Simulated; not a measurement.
# Relaxation around O on the H site in BaH₂

O on the H site in BaH₂, a crystal with space group Pnma: neutral, in a supercell of 48 atoms whose total spin moment was set to 1 μB. The atoms were relaxed with PBEsol.

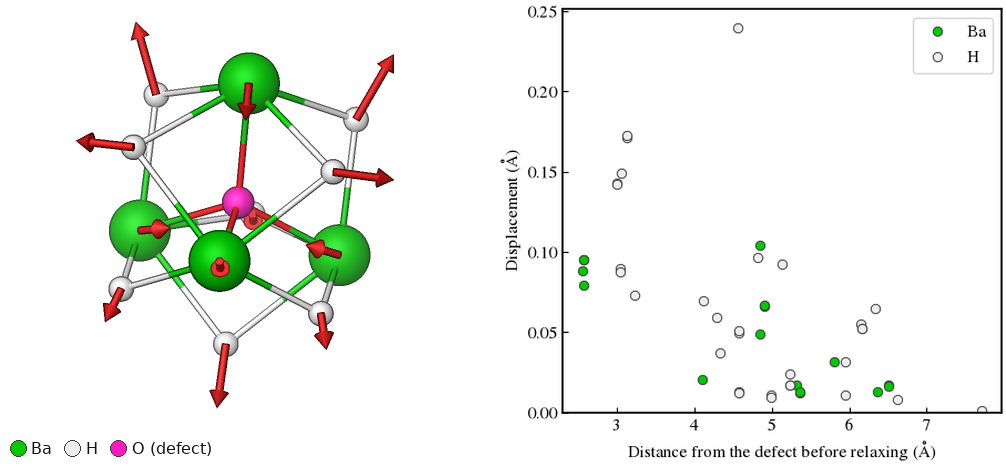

Left: the surroundings of the defect before relaxing, with arrows 9 times as long as the displacements. Right: how far each other atom moves.

The nearest neighbours of the O atom are four Ba. Their distance from it shrinks from 2.57 to 2.49 Å on average. They don't all do so alike: afterwards they lie between 2.46 and 2.55 Å away. The largest displacement of another atom is 0.24 Å; beyond 4.1 Å, half the shortest distance between a defect and its periodic image, no atom moves by more than 0.24 Å.

Measured cost: 3.5 min on 2 threads of Arm Neoverse V1, shared host (relaxation of atoms, PBEsol, spin-polarised, Ba16H31O, 48 atoms, k-mesh 1×1×1, cutoff 420 eV).
